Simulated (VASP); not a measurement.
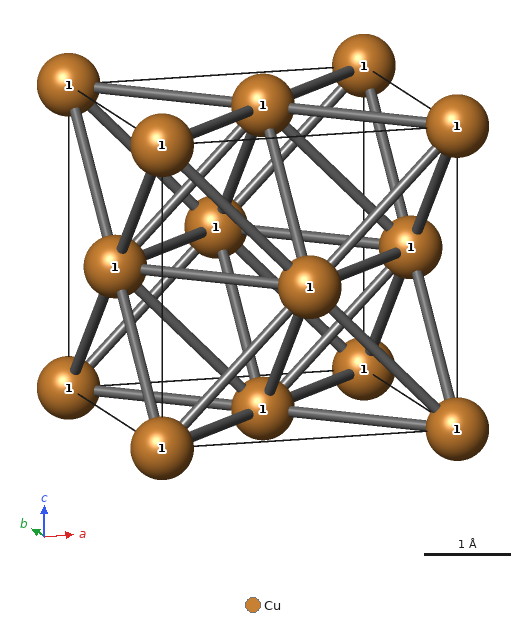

**Figure 1.** The structure as given in the input (ball-and-stick view of the cell 4 times as large as that of the calculation, set on its symmetry axes, seen slightly off an axis; atoms are numbered from 1 in the order of the input). Near neighbours in the crystal (not all of them lie inside the picture): Cu has 12 Cu at 2.56 Å.

## Geometry relaxation, with input and output: Cu (part 1 of 3)

Cu (Fm-3m, 1 atom in the cell), computed with Kohn-Sham DFT of a periodic cell, PBE, VASP PAW PBE potentials, recommended, no spin polarisation (VASP 6.6.1).

The structure derives from an entry of the Crystallography Open Database.

**INCAR**
```
  ALGO = Fast
  EDIFF = 1E-7
  EDIFFG = -0.002
  ENCUT = 250
  GGA = PE
  IBRION = 2
  ISIF = 3
  ISMEAR = 0
  LASPH = True
  LCHARG = False
  LREAL = False
  LWAVE = False
  NELM = 60
  NSW = 80
  PREC = Accurate
  PSTRESS = 73.0
  SIGMA = 0.1
```

**KPOINTS**
```
k-points
0
Gamma
  20 20 20
```

**POSCAR**
```
Cu
1.0
    0.0000000000      1.8075000000      1.8075000000
    1.8075000000      0.0000000000      1.8075000000
    1.8075000000      1.8075000000      0.0000000000
Cu
1
Direct
    0.0000000000      0.0000000000      0.0000000000
```

Launched with:
```bash
cat potpaw_PBE.64/Cu/POTCAR > POTCAR
mpirun -np 1 vasp_std > vasp.out
```

**OSZICAR**
```
N       E                     dE             d eps       ncg     rms          rms(c)
DAV:   1     0.227885671304E+02    0.22789E+02   -0.38192E+03  4704   0.109E+03
DAV:   2    -0.439525048532E+01   -0.27184E+02   -0.25864E+02  4627   0.151E+02
DAV:   3    -0.458174992489E+01   -0.18650E+00   -0.18632E+00  5427   0.166E+01
DAV:   4    -0.458263552093E+01   -0.88560E-03   -0.88556E-03  5298   0.105E+00
DAV:   5    -0.458264294743E+01   -0.74265E-05   -0.74265E-05  5205   0.837E-02    0.792E+00
RMM:   6    -0.396282239898E+01    0.61982E+00   -0.58265E+00  4608   0.490E+01    0.439E+00
RMM:   7    -0.361750883949E+01    0.34531E+00   -0.97113E-01  4608   0.208E+01    0.871E-01
RMM:   8    -0.361017362285E+01    0.73352E-02   -0.14864E-02  4645   0.155E+00    0.159E-01
RMM:   9    -0.360933991561E+01    0.83371E-03   -0.33680E-03  4659   0.121E+00    0.265E-02
RMM:  10    -0.360937240082E+01   -0.32485E-04   -0.43537E-04  4726   0.280E-01    0.130E-02
RMM:  11    -0.360937887656E+01   -0.64757E-05   -0.57432E-05  4763   0.914E-02    0.211E-03
RMM:  12    -0.360938043199E+01   -0.15554E-05   -0.95872E-06  4829   0.389E-02    0.182E-03
RMM:  13    -0.360938030209E+01    0.12990E-06   -0.17734E-06  4487   0.183E-02    0.102E-03
RMM:  14    -0.360938022073E+01    0.81358E-07   -0.42790E-07  3610   0.777E-03
   1 F= -.30712626E+01 E0= -.30706180E+01  d E =-.307126E+01
       N       E                     dE             d eps       ncg     rms          rms(c)
DAV:   1    -0.562138279545E+02   -0.52604E+02   -0.79844E+02  5044   0.494E+02    0.616E+01
RMM:   2    -0.507239616763E+01    0.51141E+02   -0.18094E+02  4666   0.420E+02    0.153E+01
RMM:   3    -0.223550480049E+01    0.28369E+01   -0.63532E+01  4669   0.159E+02    0.125E+01
RMM:   4    -0.130730994035E+01    0.92819E+00   -0.18358E+00  4777   0.301E+01    0.325E+00
RMM:   5    -0.124186742312E+01    0.65443E-01   -0.43868E-01  4947   0.127E+01    0.199E+00
RMM:   6    -0.119735318062E+01    0.44514E-01   -0.26719E-01  4643   0.133E+01    0.950E-01
RMM:   7    -0.119150873341E+01    0.58444E-02   -0.48770E-02  4825   0.419E+00    0.190E-02
RMM:   8    -0.119290743000E+01   -0.13987E-02   -0.13787E-02  5029   0.139E+00    0.332E-02
RMM:   9    -0.119300572943E+01   -0.98299E-04   -0.12788E-03  4934   0.567E-01    0.153E-02
RMM:  10    -0.119310278216E+01   -0.97053E-04   -0.66120E-04  4862   0.419E-01    0.411E-02
RMM:  11    -0.119308323065E+01    0.19552E-04   -0.12028E-04  4991   0.169E-01    0.246E-02
RMM:  12    -0.119307006742E+01    0.13163E-04   -0.46888E-05  4697   0.149E-01    0.456E-03
RMM:  13    -0.119307058359E+01   -0.51617E-06   -0.11654E-05  4990   0.489E-02    0.917E-04
RMM:  14    -0.119307051858E+01    0.65004E-07   -0.15453E-06  4495   0.158E-02    0.833E-04
RMM:  15    -0.119307073028E+01   -0.21170E-06   -0.21251E-07  3455   0.716E-03    0.164E-04
RMM:  16    -0.119307069524E+01    0.35045E-07   -0.44517E-08  3140   0.323E-03
   2 F= -.87786499E+00 E0= -.87742805E+00  d E =0.219340E+01
       N       E                     dE             d eps       ncg     rms          rms(c)
DAV:   1    -0.237168344940E+02   -0.22524E+02   -0.80931E+02  4785   0.929E+02    0.307E+01
RMM:   2    -0.639415143066E+01    0.17323E+02   -0.54463E+01  4617   0.145E+02    0.123E+01
RMM:   3    -0.550472104263E+01    0.88943E+00   -0.12705E+01  4711   0.676E+01    0.820E+00
RMM:   4    -0.298035058056E+02   -0.24299E+02   -0.39859E+01  5401   0.108E+02    0.354E+01
RMM:   5    -0.373187243498E+01    0.26072E+02   -0.76979E+01  5779   0.213E+02    0.667E+00
RMM:   6    -0.482956500896E+01   -0.10977E+01   -0.13467E+01  4658   0.717E+01    0.849E+00
RMM:   7    -0.373557674669E+01    0.10940E+01   -0.19292E+00  4626   0.274E+01    0.109E+00
RMM:   8    -0.374192049331E+01   -0.63437E-02   -0.16004E-01  4643   0.731E+00    0.301E-01
RMM:   9    -0.374416662881E+01   -0.22461E-02   -0.36023E-02  4688   0.221E+00    0.107E-01
RMM:  10    -0.374699705578E+01   -0.28304E-02   -0.12986E-02  4642   0.250E+00    0.358E-01
RMM:  11    -0.374505556567E+01    0.19415E-02   -0.58874E-03  4658   0.124E+00    0.322E-02
RMM:  12    -0.374518989492E+01   -0.13433E-03   -0.16026E-03  4767   0.427E-01    0.190E-02
RMM:  13    -0.374520582285E+01   -0.15928E-04   -0.14761E-04  5157   0.162E-01    0.229E-02
RMM:  14    -0.374521498022E+01   -0.91574E-05   -0.18894E-05  4853   0.521E-02    0.294E-02
RMM:  15    -0.374521916474E+01   -0.41845E-05   -0.21289E-06  4608   0.176E-02    0.311E-02
RMM:  16    -0.374521572144E+01    0.34433E-05   -0.66418E-07  4278   0.162E-02    0.286E-02
RMM:  17    -0.374521644906E+01   -0.72762E-06   -0.11505E-07  3169   0.487E-03    0.297E-02
RMM:  18    -0.374521060287E+01    0.58462E-05   -0.18317E-06  4586   0.275E-02    0.225E-02
RMM:  19    -0.374520571810E+01    0.48848E-05   -0.26437E-06  4652   0.309E-02    0.148E-02
RMM:  20    -0.374520347619E+01    0.22419E-05   -0.17131E-06  4618   0.229E-02    0.902E-03
RMM:  21    -0.374520253294E+01    0.94325E-06   -0.11238E-06  4583   0.172E-02    0.451E-03
RMM:  22    -0.374520230806E+01    0.22488E-06   -0.55111E-07  4175   0.107E-02    0.165E-03
RMM:  23    -0.374520231782E+01   -0.97625E-08   -0.19478E-07  3041   0.502E-03
   3 F= -.32633240E+01 E0= -.32627139E+01  d E =-.192061E+00
       N       E                     dE             d eps       ncg     rms          rms(c)
DAV:   1    -0.375170416384E+01   -0.65019E-02   -0.18222E-01  4927   0.985E+00    0.773E-01
RMM:   2    -0.374478532842E+01    0.69188E-02   -0.30955E-02  4623   0.358E+00    0.267E-01
RMM:   3    -0.374315367696E+01    0.16317E-02   -0.43970E-03  4611   0.144E+00    0.139E-01
RMM:   4    -0.374293886063E+01    0.21482E-03   -0.39167E-04  4647   0.261E-01    0.557E-02
RMM:   5    -0.374289513700E+01    0.43724E-04   -0.15957E-04  4635   0.272E-01    0.374E-03
RMM:   6    -0.374289711408E+01   -0.19771E-05   -0.24571E-05  4685   0.537E-02    0.691E-03
RMM:   7    -0.374289610294E+01    0.10111E-05   -0.41583E-06  4630   0.385E-02    0.898E-04
RMM:   8    -0.374289615248E+01   -0.49534E-07   -0.91881E-07  4067   0.107E-02
   4 F= -.32641271E+01 E0= -.32635190E+01  d E =-.192864E+00
       N       E                     dE             d eps       ncg     rms          rms(c)
DAV:   1    -0.374296866845E+01   -0.72566E-04   -0.24550E-02  4979   0.365E+00    0.283E-01
RMM:   2    -0.374202578340E+01    0.94289E-03   -0.41601E-03  4627   0.133E+00    0.984E-02
RMM:   3    -0.374181245070E+01    0.21333E-03   -0.57166E-04  4613   0.521E-01    0.519E-02
RMM:   4    -0.374178220542E+01    0.30245E-04   -0.49267E-05  4652   0.969E-02    0.207E-02
RMM:   5    -0.374177599760E+01    0.62078E-05   -0.20878E-05  4624   0.999E-02    0.144E-03
RMM:   6    -0.374177603821E+01   -0.40606E-07   -0.30165E-06  4590   0.193E-02    0.274E-03
RMM:   7    -0.374177575921E+01    0.27900E-06   -0.55983E-07  4028   0.148E-02    0.449E-04
RMM:   8    -0.374177575881E+01    0.40336E-09   -0.10452E-07  2971   0.436E-03
   5 F= -.32641469E+01 E0= -.32635396E+01  d E =-.192884E+00
       N       E                     dE             d eps       ncg     rms          rms(c)
DAV:   1    -0.374600284126E+01   -0.42271E-02   -0.53299E-02  4893   0.538E+00    0.417E-01
RMM:   2    -0.374392862844E+01    0.20742E-02   -0.92979E-03  4629   0.201E+00    0.147E-01
RMM:   3    -0.374345201825E+01    0.47661E-03   -0.12153E-03  4615   0.774E-01    0.764E-02
RMM:   4    -0.374338127180E+01    0.70746E-04   -0.94871E-05  4640   0.133E-01    0.287E-02
RMM:   5    -0.374336941525E+01    0.11857E-04   -0.39480E-05  4625   0.140E-01    0.268E-03
RMM:   6    -0.374337064735E+01   -0.12321E-05   -0.57267E-06  4653   0.269E-02    0.419E-03
RMM:   7    -0.374337066051E+01   -0.13168E-07   -0.11305E-06  4472   0.212E-02    0.493E-04
RMM:   8    -0.374337068715E+01   -0.26634E-07   -0.20953E-07  3180   0.538E-03
   6 F= -.32640669E+01 E0= -.32634584E+01  d E =0.799375E-04
       N       E                     dE             d eps       ncg     rms          rms(c)
DAV:   1    -0.374364817335E+01   -0.27751E-03   -0.28278E-02  4903   0.388E+00    0.307E-01
RMM:   2    -0.374255613112E+01    0.10920E-02   -0.52311E-03  4631   0.152E+00    0.112E-01
RMM:   3    -0.374228690350E+01    0.26923E-03   -0.67621E-04  4612   0.586E-01    0.551E-02
RMM:   4    -0.374224950936E+01    0.37394E-04   -0.44106E-05  4627   0.867E-02    0.195E-02
RMM:   5    -0.374224398153E+01    0.55278E-05   -0.18403E-05  4628   0.974E-02    0.220E-03
RMM:   6    -0.374224387536E+01    0.10618E-06   -0.26556E-06  4592   0.187E-02    0.286E-03
RMM:   7    -0.374224359536E+01    0.28000E-06   -0.50903E-07  3957   0.142E-02    0.217E-04
RMM:   8    -0.374224359855E+01   -0.31907E-08   -0.88901E-08  2965   0.365E-03
   7 F= -.32641567E+01 E0= -.32635491E+01  d E =-.984438E-05
       N       E                     dE             d eps       ncg     rms          rms(c)
DAV:   1    -0.374230067530E+01   -0.57080E-04   -0.56422E-05  4852   0.173E-01    0.140E-02
RMM:   2    -0.374229829627E+01    0.23790E-05   -0.11040E-05  4624   0.697E-02    0.512E-03
RMM:   3    -0.374229766242E+01    0.63385E-06   -0.13882E-06  4370   0.267E-02    0.249E-03
RMM:   4    -0.374229757558E+01    0.86842E-07   -0.90199E-08  2837   0.390E-03
   8 F= -.32641563E+01 E0= -.32635486E+01  d E =-.940339E-05
       N       E                     dE             d eps       ncg     rms          rms(c)
DAV:   1    -0.374225496453E+01    0.42698E-04   -0.34752E-05  5130   0.136E-01    0.114E-02
RMM:   2    -0.374225353739E+01    0.14271E-05   -0.72155E-06  4607   0.564E-02    0.410E-03
RMM:   3    -0.374225322381E+01    0.31359E-06   -0.91792E-07  4172   0.218E-02    0.207E-03
RMM:   4    -0.374225318550E+01    0.38300E-07   -0.60450E-08  2781   0.327E-03
   9 F= -.32641567E+01 E0= -.32635491E+01  d E =-.982228E-05
       N       E                     dE             d eps       ncg     rms          rms(c)
DAV:   1    -0.374227597659E+01   -0.22753E-04   -0.80951E-06  4963   0.654E-02    0.573E-03
RMM:   2    -0.374227554553E+01    0.43107E-06   -0.18451E-06  4547   0.286E-02    0.207E-03
RMM:   3    -0.374227541754E+01    0.12799E-06   -0.23271E-07  2975   0.111E-02    0.105E-03
RMM:   4    -0.374227539302E+01    0.24520E-07   -0.15641E-08  2635   0.174E-03
  10 F= -.32641565E+01 E0= -.32635488E+01  d E =-.962567E-05
       N       E                     dE             d eps       ncg     rms          rms(c)
DAV:   1    -0.374226471515E+01    0.10702E-04   -0.18726E-06  4785   0.315E-02    0.277E-03
RMM:   2    -0.374226464917E+01    0.65975E-07   -0.43207E-07  3773   0.138E-02
  11 F= -.32641566E+01 E0= -.32635490E+01  d E =-.972896E-05
       N       E                     dE             d eps       ncg     rms          rms(c)
DAV:   1    -0.374303548696E+01   -0.77077E-03   -0.52581E-03  4842   0.168E+00    0.132E-01
RMM:   2    -0.374283059295E+01    0.20489E-03   -0.99433E-04  4632   0.662E-01    0.486E-02
RMM:   3    -0.374277911943E+01    0.51474E-04   -0.12306E-04  4611   0.254E-01    0.236E-02
RMM:   4    -0.374277195075E+01    0.71687E-05   -0.75500E-06  4620   0.359E-02    0.813E-03
RMM:   5    -0.374277102145E+01    0.92930E-06   -0.31340E-06  4611   0.412E-02    0.101E-03
RMM:   6    -0.374277124405E+01   -0.22260E-06   -0.43632E-07  3864   0.794E-03    0.120E-03
RMM:   7    -0.374277128762E+01   -0.43566E-07   -0.76972E-08  2862   0.554E-03
  12 F= -.32641372E+01 E0= -.32635291E+01  d E =0.194293E-04
       N       E                     dE             d eps       ncg     rms          rms(c)
DAV:   1    -0.374255873451E+01    0.21251E-03   -0.21746E-03  4786   0.108E+00    0.849E-02
RMM:   2    -0.374247555067E+01    0.83184E-04   -0.40928E-04  4632   0.426E-01    0.312E-02
RMM:   3    -0.374245490086E+01    0.20650E-04   -0.51079E-05  4611   0.163E-01    0.152E-02
RMM:   4    -0.374245204696E+01    0.28539E-05   -0.30665E-06  4615   0.228E-02    0.520E-03
RMM:   5    -0.374245163080E+01    0.41616E-06   -0.12783E-06  4573   0.264E-02    0.649E-04
RMM:   6    -0.374245153462E+01    0.96181E-07   -0.17690E-07  3198   0.508E-03
  13 F= -.32641532E+01 E0= -.32635455E+01  d E =0.335048E-05
       N       E                     dE             d eps       ncg     rms          rms(c)
DAV:   1    -0.374240612651E+01    0.45504E-04   -0.48429E-05  4790   0.161E-01    0.123E-02
RMM:   2    -0.374240445722E+01    0.16693E-05   -0.84904E-06  4617   0.613E-02    0.448E-03
RMM:   3    -0.374240408123E+01    0.37599E-06   -0.10591E-06  4264   0.235E-02    0.221E-03
RMM:   4    -0.374240403186E+01    0.49368E-07   -0.67382E-08  2773   0.344E-03
  14 F= -.32641545E+01 E0= -.32635468E+01  d E =0.210673E-05
```

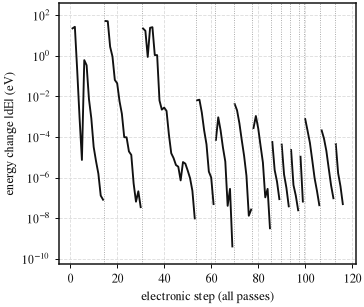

**Figure 2.** Convergence of the self-consistent field: energy change |dE| against the electronic step. Each stretch between dotted lines is the SCF of one geometry step of a relaxation. The 14 ionic steps take 2 to 23 electronic steps each. The density is held fixed in the first few steps, and dE rises again when its update begins.

**Parts of OUTCAR**
```
EDIFF = 1E-7
   EDIFFG = -0.002
   ENCUT = 250
   GGA = PE
   IBRION = 2
   ISIF = 3
   ISMEAR = 0
   LASPH = True
   LREAL = False
   NELM = 60
   NSW = 80
   PREC = Accurate
   PSTRESS = 73.0

 ion  position               nearest neighbor table
   1  0.000  0.000  0.000-

  LATTYP: Found a face centered cubic cell.
 ALAT       =     3.6150000000

  Lattice vectors:

 A1 = (   0.0000000000,   1.8075000000,   1.8075000000)
 A2 = (   1.8075000000,   0.0000000000,   1.8075000000)
 A3 = (   1.8075000000,   1.8075000000,   0.0000000000)

Analysis of symmetry for initial positions (statically):
=====================================================================
 Subroutine PRICEL returns:
 Original cell was already a primitive cell.

 Routine SETGRP: Setting up the symmetry group for a
 face centered cubic supercell.

 Subroutine GETGRP returns: Found 48 space group operations
 (whereof 48 operations were pure point group operations)
 out of a pool of 48 trial point group operations.

The static configuration has the point symmetry O_h .

Analysis of symmetry for dynamics (positions and initial velocities):
=====================================================================
 Subroutine PRICEL returns:
 Original cell was already a primitive cell.

 Routine SETGRP: Setting up the symmetry group for a
 face centered cubic supercell.

 Subroutine GETGRP returns: Found 48 space group operations
 (whereof 48 operations were pure point group operations)
 out of a pool of 48 trial point group operations.

The dynamic configuration has the point symmetry O_h .

 Subroutine INISYM returns: Found 48 space group operations
 (whereof 48 operations are pure point group operations),
 and found     1 'primitive' translations

----------------------------------------------------------------------------------------

                                     Primitive cell
```

Cost: the PBE cell relaxation behind this needed 31 s of wall time on one MPI rank of Intel Xeon 6975P-C (Granite Rapids). The host was shared with other jobs.
